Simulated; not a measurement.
# Counting the atoms in a cell of Ir₂P

Ir₂P in the cubic space group Fm3̄m; a = 5.532 Å. Cell and atoms were relaxed with PBEsol.

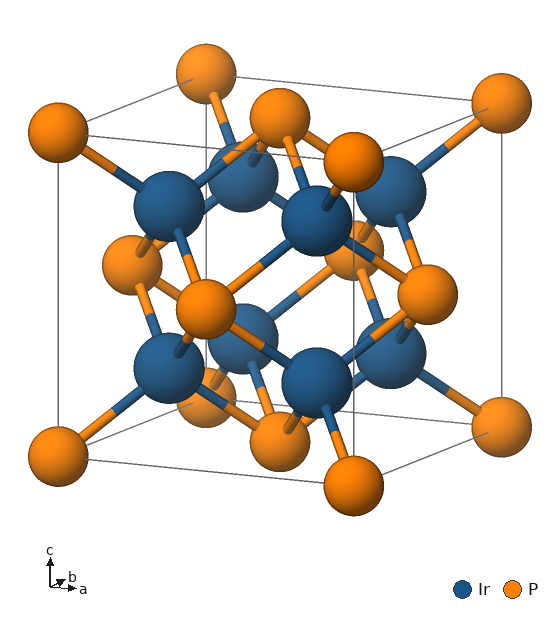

The picture shows more atoms than one cell owns: a corner is shared by eight cells, an edge by four and a face by two. That gives:

| element | place | drawn | share of each | atoms |
| --- | --- | --- | --- | --- |
| Ir | inside | 8 | 1 | 8 |
| P | at a corner | 8 | 1/8 | 1 |
| P | on a face | 6 | 1/2 | 3 |

So the cell holds 8 Ir and 4 P, which is four formula units of Ir₂P.

Its volume is 169.33 Å³ and the atoms in it weigh 1661.63 u, so the density is 1661.63 × 1.6605 / 169.33 = 16.29 g/cm³.

The run (cell relaxation, PBEsol, PIr2, 3 atoms, k-mesh 16×16×16, cutoff 420 eV) took 4.7 s on 4 threads of Arm Neoverse V2, shared host.
